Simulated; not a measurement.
# Starting-point dependence of the GW gap of B2O3 (Cmc2_1), part 2 of 2

How much of the starting functional survives in the G0W0 gap of B2O3 (Cmc2_1)?

G0W0 on several functionals, plane waves, PAW. Known limits of the many-body steps: not at the basis limit.

So far. Step 2 (G0W0 on LDA): The gap on the mesh goes from 8.39 eV to 11.09 eV, a correction of +2.70 eV. Between the two edge states, bare exchange in place of the xc potential would open the gap by 11.53 eV, and correlation takes back 8.83 eV.

In doubt: masses and optical values from hybrid runs of this build are listed as unsure (step 4), which bears on the screening that GW takes from such a start.

**3. G0W0 on r2SCAN**

One-shot GW remembers its start. Another functional's orbitals and levels show by how much.

This step: G0W0 on r2SCAN, plane waves, PAW; PAW set soft_1.

Input file input.yaml:

```yaml
crystal:
  lattice:
    - [3.9086529575, -2.3092248122, 0.0]
    - [3.9086529575, 2.3092248122, 0.0]
    - [0.0, 0.0, 4.1334285]
  atoms:
    - { symbol: B, position: [0.32444873, 0.00555993, 0.43220547] }
    - { symbol: B, position: [0.67555127, 0.99444007, 0.93220547] }
    - { symbol: B, position: [0.00555993, 0.32444873, 0.93220547] }
    - { symbol: B, position: [0.99444007, 0.67555127, 0.43220547] }
    - { symbol: O, position: [0.24511893, 0.75488107, 0.49981437] }
    - { symbol: O, position: [0.75488107, 0.24511893, 0.99981437] }
    - { symbol: O, position: [0.66052302, 0.92112219, 0.58158635] }
    - { symbol: O, position: [0.33947698, 0.07887781, 0.08158635] }
    - { symbol: O, position: [0.92112219, 0.66052302, 0.08158635] }
    - { symbol: O, position: [0.07887781, 0.33947698, 0.58158635] }
kpoints:
  mp_grid: { grid: [6, 6, 6] }
hamiltonian:
  xc: r2scan
  pseudopotentials: { kind: paw, paw: { folder: soft_1 } }
scf:
  occupations: { method: fixed }
gw:
  n_empty_bands: 190
  ecut_chi: 108
  qp_bands: [v3, c3]
  qp_kpoints: band_edges
  screening: { model: contour_deformation }
```

On the command line:

```console
> dft run input.yaml --threads 3 --pin off --max-ram 92160MiB --backend cuda --events-out ev --progress --plain --runs-dir out --devices 1 --max-vram 13GiB
```

Numbers of over 12 decimals in the logs are rounded to 6 here.

The log of the run:

```text
GPUs: using 1 of 1 available (devices: 1).
[...]
GPU FFT provider: cuFFT
GPU libraries: cuBLAS 13.8.2, cuFFT 12.4.0, cuSOLVER 12.3.4
Crystal: 10 atoms, lattice volume = 74.616 Å³
Basis set: ecut = 500 eV, 1913 PW (Γ), exchange–correlation on 144×144×128 points (64 copies of the dense FFT grid, shifted against one another)
Bands: 34, of which v1, the nominal top of the filled ones, is band 24 counted from 1 (23 counted from 0)
Symmetry: 4 space group operations
[...]
k-points: 52 of 216 (time reversal used)
[...]
GPU buffer pool allocated for 41472 grid points (all kernels)
[...]
SCF iter   1: F=—  HF=-4048.984473 eV  |F-HF|=—  |Δ(HF+E_count)|=         —  Δρ=1.38e-1  dr2=1.09e1  dr2_τ=1.90e0  ethr=3.10e-3  ⟨swp⟩=4.1  Hψ=6744  notcnv=0  defer=353
[...]
SCF iter   8: F=-4047.478807 eV  HF=-4047.478807 eV  |F-HF|=4.21e-9  |Δ(HF+E_count)|=   2.95e-8  Δρ=4.65e-6  dr2=9.71e-9  dr2_τ=1.09e-9  ethr=2.08e-10  ⟨swp⟩=11.0  Hψ=8150  notcnv=0
SCF 1 converged in 8 iterations: F = -4047.478807 eV  dr2 = 9.71e-9
[...]
NSCF: frozen V_eff on 52 k-points, pencils in batches of 32, up to order 136
[...]
NSCF: frozen V_eff on 52 k-points
G₀W₀ screening: q 1/52
[... further progress lines ...]
[...]
SCF converged after 8 iterations
Free energy (F): -4047.478807 eV
[...]
Internal energy: -4047.478807 eV  (E = F + TS)
E sigma→0 (E₀):  -4047.478807 eV
Fermi energy:    5.428111 eV
[...]
--- Band table (eV; the first three rows and the last of 52) ---
  k-point 0: bands = [... 20 lower, 4.0049, 4.7995, 5.1125, 5.1575, 14.7982, 15.6040, 16.1373, 16.8857, ... 6 higher]
  k-point 1: bands = [... 20 lower, 4.3570, 4.4940, 5.1437, 5.2167, 15.2742, 15.8415, 16.3082, 16.8328, ... 6 higher]
  k-point 2: bands = [... 20 lower, 4.4473, 4.6976, 5.1885, 5.3826, 15.8542, 15.8918, 16.3247, 16.4328, ... 6 higher]
  k-point 51: bands = [... 20 lower, 4.1095, 4.1095, 4.8912, 4.8912, 15.8661, 15.8661, 15.9988, 15.9988, ... 6 higher]
[...]
0    22      4.7995   -26.9994     4.2791   -21.6419  0.8315     3.7149     3.7211  root
     0    23      5.1125   -27.0877     4.4524   -21.4660  0.8293     3.9355     3.9432  root
     0    24      5.1575   -27.1062     4.2460   -21.7734  0.8299     4.0642     4.0707  root
     0    25     14.7982    -8.4468    -4.0124   -13.5234  0.8745    15.8666    15.8623  root
     0    26     15.6040    -7.2777    -4.3632   -12.9483  0.8671    16.9183    16.9114  root
     0    27     16.1373    -6.7568    -4.4196   -12.3702  0.8695    17.3368    17.3310  root
     1    22      4.4940   -26.2230     4.2380   -20.7821  0.8300     3.2828     3.2911  root
     1    23      5.1437   -27.1006     4.2757   -21.7209  0.8296     4.0330     4.0398  root
[...]
51    24      4.8912   -26.8556     4.3979   -21.2791  0.8278     3.7046     3.7126  root
    51    25     15.8661    -8.4700    -4.5324   -14.4234  0.8637    17.2954    17.2870  root
    51    26     15.8661    -8.4700    -4.5324   -14.4234  0.8637    17.2954    17.2870  root
    51    27     15.9988    -9.0319    -4.4926   -14.9631  0.8618    17.4461    17.4374  root
```

It took 4 min on 1 × NVIDIA H100 80GB HBM3 (shared by 6 runs) with 3 threads of AMD EPYC 7R13 (Zen 3), shared host; peak memory 1.9 GiB.

Numbers from this step:

```yaml
bands_summed: 214
rpa_eps_infinity_on_this_mesh_eigenvalues: 2.685, 2.723, 2.787
plane_waves_in_the_screening_matrix: 191
q_points_in_the_mesh: 216
g0w0_gap_on_the_mesh: 11.52 eV
k_of_the_valence_top: 0.1667, -0.1667, 0.3333
k_of_the_conduction_bottom: 0, 0, 0
starting_gap_on_the_mesh: 9.370 eV
z_at_the_valence_top: 0.8292
z_at_the_conduction_bottom: 0.8745
least_direct_g0w0_gap_on_the_computed_points: 11.79 eV
```

Against the run with 6×6×6 mesh, 190 empty bands, screening to 108 eV, PAW set soft_1 files on LDA, the gap moves by +0.43 eV, while the start moved by +0.98 eV.

**4. G0W0 on HSE06**

This step: G0W0 on HSE06, plane waves, PAW; PAW set soft_1.

input.yaml, as its differences from that of step 3:

```diff
@@ -19,3 +19,3 @@
 hamiltonian:
-  xc: r2scan
+  xc: hse06
   pseudopotentials: { kind: paw, paw: { folder: soft_1 } }
```

The log of the run:

```text
GPUs: using 1 of 1 available (devices: 1).
[...]
davidson cushion auto → on  (no smearing: the cushion is to keep the highest requested band from converging to the state above it; pin scf.eigensolver.cushion to override)
[...]
GPU FFT provider: cuFFT
GPU libraries: cuBLAS 13.8.2, cuFFT 12.4.0, cuSOLVER 12.3.4
Crystal: 10 atoms, lattice volume = 74.616 Å³
Basis set: ecut = 420 eV, 1459 PW (Γ)
[...]
1    22      3.5831   -26.3023     3.9866   -21.7200  0.8424     2.9858     2.9874  root
     1    23      4.2428   -27.1313     4.0113   -22.6158  0.8422     3.7375     3.7386  root
[...]
51    24      3.9523   -26.8561     4.1342   -22.1580  0.8403     3.3869     3.3884  root
    51    25     16.1112    -8.3970    -4.4104   -14.1064  0.8730    17.4162    17.4102  root
    51    26     16.1112    -8.3970    -4.4104   -14.1064  0.8730    17.4162    17.4102  root
    51    27     16.2611    -8.9097    -4.3683   -14.5682  0.8715    17.5574    17.5513  root
[key lines of the parts left out:]
Free energy (F): -4036.860866 eV
Fermi energy:    4.492157 eV
```

Run time: 2.5 min. Hardware: 1 × NVIDIA H100 80GB HBM3 (shared by 6 runs) with 3 threads; peak memory 2.7 GiB.

Numbers from this step:

* bands summed: 214
* RPA ε∞ on this mesh (eigenvalues): 2.547, 2.584, 2.634
* plane waves in the screening matrix: 191
* G0W0 gap on the mesh: 11.94 eV
* k of the valence top: 0.1667, -0.1667, 0.3333
* k of the conduction bottom: 0, 0, 0
* starting gap on the mesh: 10.64 eV
* least direct G0W0 gap on the computed points: 12.18 eV

Against the run with 6×6×6 mesh, 190 empty bands, screening to 108 eV, PAW set soft_1 files on r2SCAN, the gap moves by +0.42 eV, while the start moved by +1.27 eV.

**5. The starts together**

All on the 6×6×6 mesh with 190 empty bands and screening to 108 eV. Times are wall times on 1 × NVIDIA H100 80GB HBM3 (shared by 6 runs) with 3 threads of AMD EPYC 7R13 (Zen 3), shared host, good to a factor of about two.

| start | starting gap (eV) | shift (eV) | G0W0 gap (eV) | RPA ε∞ (harmonic mean) | Z (valence, conduction) | time |
| --- | --- | --- | --- | --- | --- | --- |
| LDA | 8.39 | +2.70 | 11.09 | 2.97 | 0.81, 0.86 | 91 s |
| r2SCAN | 9.37 | +2.15 | 11.52 | 2.73 | 0.83, 0.87 | 4 min |
| HSE06 | 10.64 | +1.29 | 11.94 | 2.59 | 0.84, 0.88 | 2.5 min |

The parts of the quasiparticle energy at the two band edges (eV; QP = start + Σx + Σc − Vxc):

| run | edge | start | Σx | Σc | Vxc | Z | QP |
| --- | --- | --- | --- | --- | --- | --- | --- |
| LDA | valence top | 5.58 | -27.46 | 4.63 | -21.62 | 0.81 | 4.37 |
| LDA | conduction bottom | 13.96 | -8.59 | -4.20 | -14.27 | 0.86 | 15.45 |
| r2SCAN | valence top | 5.43 | -27.57 | 4.44 | -22.05 | 0.83 | 4.35 |
| r2SCAN | conduction bottom | 14.80 | -8.45 | -4.01 | -13.52 | 0.87 | 15.86 |
| HSE06 | valence top | 4.49 | -27.55 | 4.18 | -22.90 | 0.84 | 4.02 |
| HSE06 | conduction bottom | 15.14 | -8.22 | -3.88 | -12.93 | 0.88 | 15.96 |

For a hybrid start, Vxc holds its share of exact exchange.

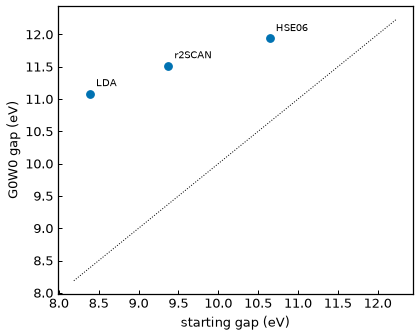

G0W0 gap against starting gap; on the dotted line the correction would vanish.

**6. What came out**

| Quantity | Value |
| --- | --- |
| G0W0@LDA | 11.09 eV (start 8.39 eV) |
| G0W0@r2SCAN | 11.52 eV (start 9.37 eV) |
| G0W0@HSE06 | 11.94 eV (start 10.64 eV) |
| known limits | not at the basis limit |

In words: The starting gaps span 2.26 eV and the G0W0 gaps 0.85 eV. Between LDA and HSE06, 0.85 eV of the 2.26 eV survives, 38 %. HSE06 screens less than LDA (ε∞ 2.59 against 2.97). Of the 0.85 eV by which its G0W0 gap is higher, the correlation part gives +0.77 eV, and exchange with the one-particle terms, which follow the orbitals, +0.09 eV. The smallest correction, +1.29 eV, is on HSE06, the start nearest to reproducing itself. Bands and cutoff are finite, so the gap is not at the basis limit. The miss can reach some tenths of an eV and take either sign; the mesh is an error of its own.

[Paths, hosts, dates, memory and timing lines, banners, echoed tables and standing remarks are left out of the program output.]

[Logs are printed without paths, hosts, clocks, repeated set-up lines and the standing remarks that a program may print on its own settings, such as how far it seeks lower states.]

[Runs of the session that timed out or met a known fault of the program may be left out.]

[Cells called generated may have been cut or substituted from an entry of the Crystallography Open Database or the Materials Project.]

[Hosts, paths, dates, database ids (printed as entryN), source tags and the programs' standing remarks are cut or masked in the printed files.]
